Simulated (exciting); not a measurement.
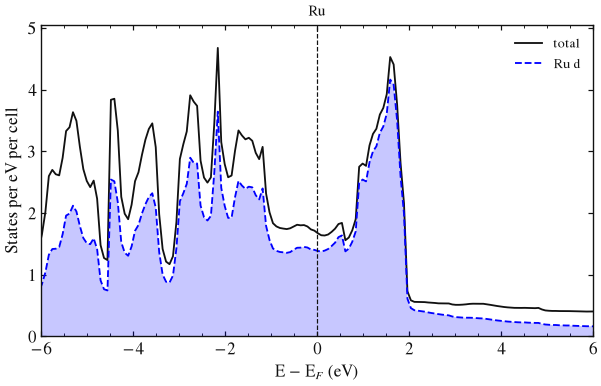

Density of states. Energies are counted from the Fermi level. The partial curves are projected inside the muffin-tin spheres; the rest of the total lies in parts that aren't drawn and between the spheres.

System: hcp Ru, space group P6_3/mmc, 2 atoms in the cell.

```cif
data_structure
_symmetry_space_group_name_H-M 'P 1'
_symmetry_Int_Tables_number 1
_cell_length_a 2.7058
_cell_length_b 2.7058
_cell_length_c 4.2819
_cell_angle_alpha 90.000
_cell_angle_beta 90.000
_cell_angle_gamma 120.000
_cell_volume 27.15
loop_
_atom_site_label
_atom_site_type_symbol
_atom_site_fract_x
_atom_site_fract_y
_atom_site_fract_z
_atom_site_occupancy
Ru1 Ru 0.66667 0.33333 0.75000 1
Ru2 Ru 0.33333 0.66667 0.25000 1
```

Computed with exciting sodium: RPBE with TS dispersion, all-electron LAPW+lo, shipped species files, valence relativity iora*, spin-orbit coupling, no magnetisation, 11×11×6 k mesh in the self-consistent step, Gaussian smearing of 0.05 eV.

Question: What is the density of states at the Fermi level?

Answer: It is a metal. The density of states at the Fermi level is about 1.7 per eV and cell (mean within 0.25 eV), or 0.84 per atom.

Question: Which states dominate at the Fermi level?

Answer: By projected weight, the states within 0.3 eV of the Fermi level are Ru d almost alone (inside the spheres).

The density of states comes from the program's own step for it, whose mesh and broadening can differ from those of the self-consistent step.

Time and hardware: the exciting run behind this (2 atoms in its input) took 11 min (wall time) on one thread of Arm Neoverse V2. The host was shared with other jobs, which can slow a run.
